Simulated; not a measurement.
## Single-point calculation of MgSn15O32 (charge −1) (part 1 of 3)

MgSn15O32 (defect cell, 48 atoms in the cell, total charge −1), computed with DFT PBE, scalar-relativistic, plane waves, PAW, spin-polarised.

The structure derives from a Materials Project entry.

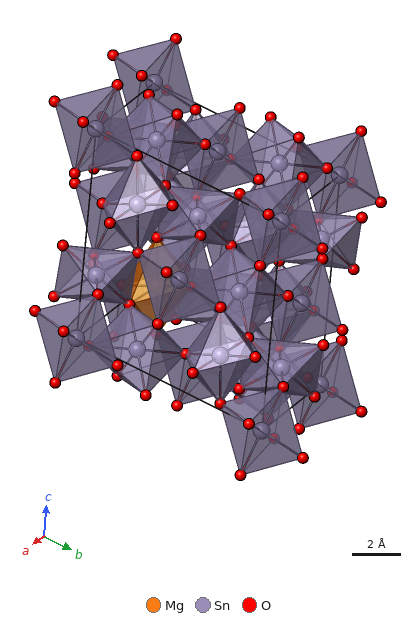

**Figure 1.** The input geometry (polyhedral view of the cell of the calculation, seen slightly off an axis; polyhedra are completed across the faces of the cell). An atom can appear more than once, as a periodic image.

Input file:
```yaml
crystal:
  lattice:
    - [-5.175256, 5.175256, 5.175256]
    - [5.175256, -5.175256, 5.175256]
    - [5.175256, 5.175256, -5.175256]
  atoms:
    - { symbol: Mg, position: [0.5000029329, 0.2495811461, 0.2493489709], spin: 0.2 }
    - { symbol: Sn, position: [-6.4159e-06, 0.7501719778, 0.2497959574] }
    - { symbol: Sn, position: [1.57269e-05, 0.2499738996, 0.7499588347] }
    - { symbol: Sn, position: [0.4996598382, 0.7499964121, 0.7497112316] }
    - { symbol: Sn, position: [0.7499367891, 0.2485727984, 0.0015767225] }
    - { symbol: Sn, position: [0.2490735567, 0.7521371673, 0.0016752976] }
    - { symbol: Sn, position: [0.2502680011, 0.2514977885, 0.4982679635] }
    - { symbol: Sn, position: [0.7513237862, 0.747965332, 0.4976480511] }
    - { symbol: Sn, position: [0.7477921574, -7.5517e-05, 0.2462557372] }
    - { symbol: Sn, position: [0.2522611889, 0.5004131828, 0.2535152034] }
    - { symbol: Sn, position: [0.2521146838, 0.0035608632, 0.7517599219] }
    - { symbol: Sn, position: [0.748123804, 0.4969469223, 0.7478903392] }
    - { symbol: Sn, position: [0.0019629786, -0.001186618, 1.44142e-05] }
    - { symbol: Sn, position: [0.4966059662, 0.4966116101, -0.0010984973] }
    - { symbol: Sn, position: [0.5033410355, 0.0033584468, 0.500860934] }
    - { symbol: Sn, position: [-0.0030454148, 0.5006125586, 0.4989331988] }
    - { symbol: O, position: [-0.0007351098, 0.0887980369, 0.2486449226] }
    - { symbol: O, position: [0.4999671698, 0.5911504131, 0.2500310054] }
    - { symbol: O, position: [0.5015246363, 0.0898806436, 0.7501402692] }
    - { symbol: O, position: [-0.0005374315, 0.5895891842, 0.7506654752] }
    - { symbol: O, position: [0.0927470167, 0.2503414861, 0.0016066122], spin: 0.06 }
    - { symbol: O, position: [0.586832063, 0.7478172152, -0.0020097265] }
    - { symbol: O, position: [0.5902605222, 0.2520574256, 0.5026232932], spin: 0.19 }
    - { symbol: O, position: [0.0929878702, 0.7537389399, 0.5011772723] }
    - { symbol: O, position: [0.2471303436, -0.0009272396, 0.087199335], spin: 0.18 }
    - { symbol: O, position: [0.7487159439, 0.4988843527, 0.0913782348], spin: 0.06 }
    - { symbol: O, position: [0.7515822442, -0.0004636261, 0.5890415353] }
    - { symbol: O, position: [0.2480406506, 0.5021489946, 0.5916228571] }
    - { symbol: O, position: [0.6627669428, 0.1615424179, 0.1593451154], spin: 0.17 }
    - { symbol: O, position: [0.1606181617, 0.6605701512, 0.1618675411] }
    - { symbol: O, position: [0.1578395203, 0.1603374433, 0.6562906364] }
    - { symbol: O, position: [0.6577018014, 0.6568566631, 0.6563305017], spin: 0.06 }
    - { symbol: O, position: [0.3376799905, 0.3381794839, 0.3401816875], spin: 0.19 }
    - { symbol: O, position: [0.8390774884, 0.8397185399, 0.3370545805] }
    - { symbol: O, position: [0.8420236753, 0.3397873813, 0.8432140981] }
    - { symbol: O, position: [0.3413694041, 0.8427796974, 0.84234598], spin: 0.06 }
    - { symbol: O, position: [0.2512296047, 0.0012666905, 0.4084475515], spin: 0.06 }
    - { symbol: O, position: [0.7522248595, 0.5006954926, 0.4117124999], spin: 0.18 }
    - { symbol: O, position: [0.7515275897, -0.0025145464, 0.9074359013] }
    - { symbol: O, position: [0.2482507525, 0.5003378314, 0.9105706525] }
    - { symbol: O, position: [0.409577962, 0.2481169349, -0.0028494819], spin: 0.18 }
    - { symbol: O, position: [0.9057199963, 0.7463348762, -0.0017855031] }
    - { symbol: O, position: [0.9066265181, 0.2496961826, 0.4987179456], spin: 0.06 }
    - { symbol: O, position: [0.4119267566, 0.7521731253, 0.5014461979] }
    - { symbol: O, position: [0.0010584559, 0.4120118874, 0.2510319614] }
    - { symbol: O, position: [0.4999261192, 0.9098813967, 0.2497446311] }
    - { symbol: O, position: [0.4986549463, 0.4104110877, 0.7495009195] }
    - { symbol: O, position: [0.0005177954, 0.9112404559, 0.7491134275] }
magnetization:
  spin_polarized: true
total_charge: -1
basis:
  ecutwfc: 420
  fft_grid_basis: typed
kpoints:
  mp_grid: { grid: [2, 2, 2] }
hamiltonian:
  xc: pbe
  pseudopotentials: { kind: paw }
scf:
  occupations: { method: gaussian, width: 0.05 }
output:
  forces: true
  stress: false
  eigenvalues: true
  bader: true
  write_density: true
  volumetric_format: npy
  populations: true
```

Run on 4 threads of Intel Xeon (Granite Rapids), 32 GiB of memory available, shared host.

Launch command:
```bash
dft run input.yaml --threads 4 --pin off --max-ram 10240MiB --backend cpu --events-out ev --progress --plain --runs-dir out
```

The program's output:
```
Engine: dft, x86_64-unknown-linux-gnu
Pseudopotentials: kind: paw
Pseudopotential: Mg, paw, valence charge 10, recommended cutoff 420 eV (normal), Mg.paw
Pseudopotential: Sn, paw, valence charge 14, recommended cutoff 420 eV (normal), Sn.paw
Pseudopotential: O, paw, valence charge 6, recommended cutoff 420 eV (normal), O.paw
Functional definition: PBE
  parameter kappa = 0.804
  parameter beta = 0.06672455060314922
  exchange = pbe_x(kappa = kappa, mu = beta*pi^2/3)
  correlation = pbe_c(beta = beta)
Crystal: 48 atoms, lattice volume = 554.441 Å³
Basis set: ecut = 420 eV, 10833 PW (Γ), exchange–correlation on 120×120×120 points (8 copies of the dense FFT grid, shifted against one another)
Bands: 256, of which v1, the nominal top of the filled ones, is band 207 counted from 1 (206 counted from 0)
Symmetry: 1 space group operations
Space group: P1 (ITA 1), of the structure as read, at distance tolerance 8.2e-5 Å
Magnetic group: BNS 1.1 (UNI 1), of the structure as read, at distance tolerance 8.2e-5 Å
k-points: 8
Non-local potential: Mg, projectors of the file, l = 0: 3, l = 1: 2, l = 2: 1
Non-local potential: Sn, projectors of the file, l = 0: 2, l = 1: 2, l = 2: 2, l = 3: 2
Non-local potential: O, projectors of the file, l = 0: 2, l = 1: 2, l = 2: 1
PAW form: soft (Blöchl's): semilocal exchange-correlation on the pseudo side does not see the compensation charge
PAW one-centre angular grid: Mg, 110 points (default); XC on 64 Gauss nodes
PAW one-centre angular grid: Sn, 590 points (default); XC on 64 Gauss nodes
PAW one-centre angular grid: O, 110 points (default); XC on 64 Gauss nodes
Initial density: superposition of atomic densities (chi_scale 0.1, normalization cell, long waves kept (reshape's long-wave potential 0.02 eV rms))
Starting moments: Σ|m| = 1.65 μB on 13 of 48 sites
Initial wavefunctions: pseudopotential atomic-orbital guess
Functional: x = pbe(κ = 0.804, μ = 0.2195149727645171), c = pbe(β = 0.06672455060314922)
SCF iter   1: F=—  HF=-110433.110763 eV  |F-HF|=—  |Δ(HF+E_count)|=         —  Δρ=4.08e-2 (↑3.93e-2 ↓4.08e-2)  dr2=2.62e1  dr2_m=1.54e-1  M=0.929 μB ∫|m|=1.075 μB  β_m=0.30  ethr=3.10e-3  ⟨swp⟩=5.1  Hψ=14883  notcnv=0  defer=287
preconditioner: auto → Kerker (q_TF=auto, 2.598 Å⁻¹)  [metal: Δε(μ)=0.010 eV  Ē_g=19.283 eV  σ=0.050 eV  W_gap=0.11  n_scr=176 (ndim 8)  ℏωp=31.7 eV  f_vac=0.000  D(μ)=21.89/eV (n_scr^D=176)]
spin=Collinear: Kerker preconditioning applied to the charge; magnetization (m = ρ↑ − ρ↓) channel mixes plain (no charge-response kernel on spin).
SCF iter   2: F=—  HF=-110429.756749 eV  |F-HF|=—  |Δ(HF+E_count)|=    3.35e0  Δρ=2.84e-2 (↑2.77e-2 ↓2.84e-2)  dr2=1.20e1  dr2_m=7.18e-2  M=0.984 μB ∫|m|=1.109 μB  β_m=0.30  ethr=3.10e-3  ⟨swp⟩=2.0  Hψ=4822  notcnv=0  defer=682
SCF iter   3: F=—  HF=-110427.448126 eV  |F-HF|=—  |Δ(HF+E_count)|=    2.31e0  Δρ=1.20e-2 (↑1.20e-2 ↓1.20e-2)  dr2=1.74e0  dr2_m=3.60e-2  M=0.991 μB ∫|m|=1.113 μB  β_m=0.30  ethr=2.91e-3  ⟨swp⟩=2.0  Hψ=6812  notcnv=0  defer=682
SCF iter   4: F=—  HF=-110427.230309 eV  |F-HF|=—  |Δ(HF+E_count)|=   2.18e-1  Δρ=3.66e-3 (↑3.24e-3 ↓3.66e-3)  dr2=3.11e-1  dr2_m=1.90e-2  M=0.996 μB ∫|m|=1.114 μB  β_m=0.30  ethr=4.22e-4  ⟨swp⟩=3.0  Hψ=8070  notcnv=0  defer=682
SCF iter   5: F=—  HF=-110427.262896 eV  |F-HF|=—  |Δ(HF+E_count)|=   3.26e-2  Δρ=2.85e-3 (↑2.54e-3 ↓2.85e-3)  dr2=1.80e-1  dr2_m=1.03e-2  M=0.998 μB ∫|m|=1.114 μB  β_m=0.30  ethr=7.54e-5  ⟨swp⟩=1.1  Hψ=3416  notcnv=0  defer=682
SCF iter   6: F=—  HF=-110427.282187 eV  |F-HF|=—  |Δ(HF+E_count)|=   1.93e-2  Δρ=1.97e-3 (↑1.30e-3 ↓1.97e-3)  dr2=6.96e-2  dr2_m=7.21e-3  M=0.999 μB ∫|m|=1.115 μB  β_m=0.30  ethr=4.37e-5  ⟨swp⟩=2.0  Hψ=5508  notcnv=0  defer=682
Mixer restart at iter 6: flushing history
spin-set hold released at iteration 6 (site moments contracting): the magnetisation degrees of freedom join the quasi-Newton model from the next iteration; the mixer history was flushed
SCF iter   7: F=—  HF=-110427.280017 eV  |F-HF|=—  |Δ(HF+E_count)|=   2.17e-3  Δρ=1.35e-3 (↑9.88e-4 ↓1.35e-3)  dr2=4.92e-2  dr2_m=3.66e-3  M=0.999 μB ∫|m|=1.114 μB  β_m=0.42  ethr=1.68e-5  ⟨swp⟩=1.1  Hψ=3415  notcnv=0  defer=682
SCF iter   8: F=—  HF=-110427.278301 eV  |F-HF|=—  |Δ(HF+E_count)|=   1.72e-3  Δρ=1.01e-3 (↑7.11e-4 ↓1.01e-3)  dr2=3.80e-2  dr2_m=1.64e-3  M=1.000 μB ∫|m|=1.113 μB  β_m=0.55  ethr=1.19e-5  ⟨swp⟩=1.0  Hψ=3414  notcnv=0  defer=682
SCF iter   9: F=—  HF=-110427.273733 eV  |F-HF|=—  |Δ(HF+E_count)|=   4.57e-3  Δρ=4.14e-4 (↑2.87e-4 ↓4.14e-4)  dr2=1.17e-2  dr2_m=1.06e-4  M=1.000 μB ∫|m|=1.112 μB  β_m=0.73  ethr=9.19e-6  ⟨swp⟩=2.0  Hψ=4027  notcnv=0  defer=682
SCF iter  10: F=—  HF=-110427.271491 eV  |F-HF|=—  |Δ(HF+E_count)|=   2.24e-3  Δρ=5.97e-4 (↑3.07e-4 ↓5.97e-4)  dr2=6.07e-3  dr2_m=2.97e-4  M=1.000 μB ∫|m|=1.111 μB  β_m=0.64  ethr=2.82e-6  ⟨swp⟩=2.0  Hψ=5162  notcnv=0  defer=682
SCF iter  11: F=—  HF=-110427.270748 eV  |F-HF|=—  |Δ(HF+E_count)|=   7.43e-4  Δρ=4.14e-4 (↑1.36e-4 ↓4.14e-4)  dr2=1.72e-3  dr2_m=1.62e-4  M=1.000 μB ∫|m|=1.111 μB  β_m=0.54  ethr=1.47e-6  ⟨swp⟩=2.0  Hψ=4549  notcnv=0  defer=682
SCF iter  12: F=—  HF=-110427.270613 eV  |F-HF|=—  |Δ(HF+E_count)|=   1.35e-4  Δρ=1.17e-4 (↑5.98e-5 ↓1.17e-4)  dr2=1.63e-4  dr2_m=1.80e-5  M=1.000 μB ∫|m|=1.111 μB  β_m=0.62  ethr=4.17e-7  ⟨swp⟩=2.0  Hψ=4376  notcnv=0  defer=682
SCF iter  13: F=—  HF=-110427.270647 eV  |F-HF|=—  |Δ(HF+E_count)|=   3.45e-5  Δρ=1.74e-4 (↑4.35e-5 ↓1.74e-4)  dr2=2.89e-4  dr2_m=3.00e-5  M=1.000 μB ∫|m|=1.111 μB  β_m=0.62  ethr=3.95e-8  ⟨swp⟩=2.0  Hψ=5069  notcnv=0  defer=682
SCF iter  14: F=—  HF=-110427.270639 eV  |F-HF|=—  |Δ(HF+E_count)|=   8.70e-6  Δρ=4.32e-5 (↑2.28e-5 ↓4.32e-5)  dr2=3.14e-5  dr2_m=1.94e-6  M=1.000 μB ∫|m|=1.111 μB  β_m=0.73  ethr=3.95e-8  ⟨swp⟩=2.0  Hψ=4368  notcnv=0  defer=682
SCF iter  15: F=—  HF=-110427.269701 eV  |F-HF|=—  |Δ(HF+E_count)|=   9.37e-4  Δρ=1.20e-5 (↑8.75e-6 ↓1.20e-5)  dr2=4.31e-6  dr2_m=8.85e-8  M=1.000 μB ∫|m|=1.111 μB  β_m=0.82  ethr=7.59e-9  ⟨swp⟩=2.3  Hψ=6981  notcnv=0  defer=682
SCF iter  16: F=—  HF=-110427.269701 eV  |F-HF|=—  |Δ(HF+E_count)|=   4.39e-8  Δρ=1.34e-5 (↑6.09e-6 ↓1.34e-5)  dr2=1.96e-6  dr2_m=1.42e-7  M=1.000 μB ∫|m|=1.111 μB  β_m=0.73  ethr=1.04e-9  ⟨swp⟩=2.0  Hψ=5859  notcnv=0  defer=682
SCF iter  17: F=—  HF=-110427.269701 eV  |F-HF|=—  |Δ(HF+E_count)|=   1.69e-7  Δρ=8.21e-6 (↑2.95e-6 ↓8.21e-6)  dr2=7.40e-7  dr2_m=5.55e-8  M=1.000 μB ∫|m|=1.111 μB  β_m=0.65  ethr=4.74e-10  ⟨swp⟩=2.0  Hψ=5069  notcnv=0  defer=682
SCF iter  18: F=—  HF=-110427.269701 eV  |F-HF|=—  |Δ(HF+E_count)|=   4.84e-8  Δρ=3.55e-6 (↑1.85e-6 ↓3.55e-6)  dr2=1.70e-7  dr2_m=1.14e-8  M=1.000 μB ∫|m|=1.111 μB  β_m=0.59  ethr=1.79e-10  ⟨swp⟩=2.0  Hψ=4570  notcnv=0  defer=682
SCF iter  19: F=—  HF=-110427.269701 eV  |F-HF|=—  |Δ(HF+E_count)|=   1.29e-8  Δρ=1.84e-6 (↑8.51e-7 ↓1.84e-6)  dr2=4.91e-8  dr2_m=3.38e-9  M=1.000 μB ∫|m|=1.111 μB  β_m=0.60  ethr=2.42e-11  ⟨swp⟩=12.1  Hψ=18588  notcnv=0
SCF iter  20: F=—  HF=-110427.269701 eV  |F-HF|=—  |Δ(HF+E_count)|=   1.92e-9  Δρ=1.63e-6 (↑5.96e-7 ↓1.63e-6)  dr2=2.86e-8  dr2_m=2.32e-9  M=1.000 μB ∫|m|=1.111 μB  β_m=0.54  ethr=1.19e-11  ⟨swp⟩=3.0  Hψ=8775  notcnv=0
SCF iter  21: F=—  HF=-110427.269701 eV  |F-HF|=—  |Δ(HF+E_count)|=   1.66e-9  Δρ=7.36e-7 (↑3.49e-7 ↓7.36e-7)  dr2=9.50e-9  dr2_m=4.46e-10  M=1.000 μB ∫|m|=1.111 μB  β_m=0.51  ethr=6.91e-12  ⟨swp⟩=2.0  Hψ=7471  notcnv=0
SCF iter  22: F=-110427.269701 eV  HF=-110427.269701 eV  |F-HF|=2.58e-9  |Δ(HF+E_count)|=  5.53e-10  Δρ=5.95e-7 (↑1.90e-7 ↓5.95e-7)  dr2=3.62e-9  dr2_m=3.89e-10  M=1.000 μB ∫|m|=1.111 μB  ethr=2.30e-12  ⟨swp⟩=2.0  Hψ=7450  notcnv=0
SCF 1 converged in 22 iterations: F = -110427.269701 eV  dr2 = 3.62e-9
  greatest PAW one-centre occupation: 1.000 electrons in one spin orbital (limit 2), on the Mg atom at site 0 (counted from 0), in its partial waves of l = 0
```

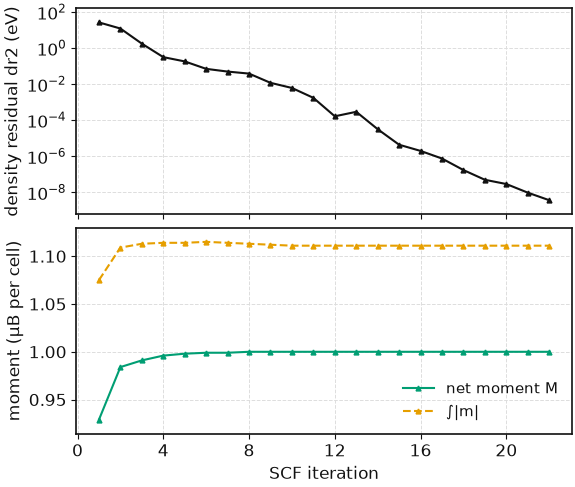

**Figure 2.** Convergence of the self-consistent field: density residual dr2 and magnetic moment against the SCF iteration. The residual falls almost steadily, with no more than small rises. The net moment stays at 1.0 μB per cell.

```
SCF converged after 22 iterations
Magnetization: 1.0000 μB (207.0000 up, 206.0000 down)
Absolute magnetization: 1.1093 μB (∫|ρ↑−ρ↓|, with the PAW one-centre terms)
Spin contamination: 0.0019 ħ² per cell (⟨S²⟩ above its minimum at these occupations)
```

The run behind this (48 atoms in its input) took 1.9 min (wall time) on 4 threads of Intel Xeon 6975P-C (Granite Rapids). The machine was shared, so the time is rough. The program was a development build.
